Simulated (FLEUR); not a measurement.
# CoO: which moments are parallel?

CoO, tetragonal, space group I4/mmm (No. 139). Collinear spins, PBE+U in FLEUR. Arrows show the moments; their direction in space is only a way to draw them. Other atoms are drawn small. Thin lines mark a cell that repeats in the calculation.

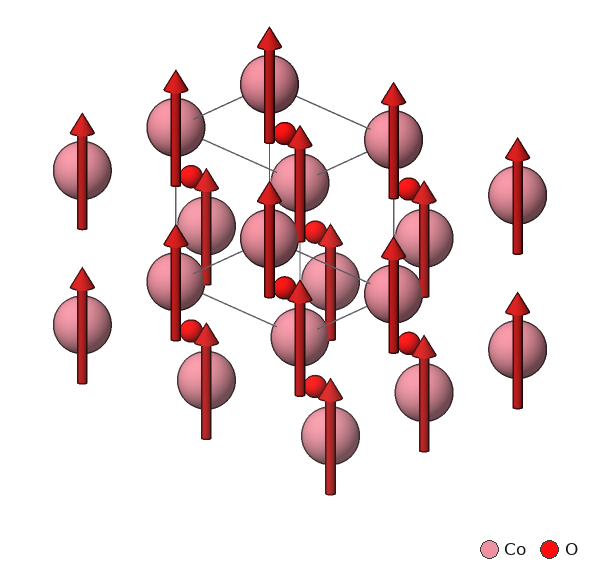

The Co atoms carry 2.71 μB each, as FLEUR attributes them to the atoms. Weaker moments, up to 0.21 μB on O, have no arrow. The cell that ran holds one such atom, so the moments of all Co atoms are parallel by construction. One run doesn't tell whether another order has a lower energy.

The run (FLEUR, SCF, PBE+U, LAPW, spin-polarised, CoO, 2 atoms, k-mesh 8×8×8) took 13 s on 8 MPI ranks of Arm Neoverse V1, shared host.
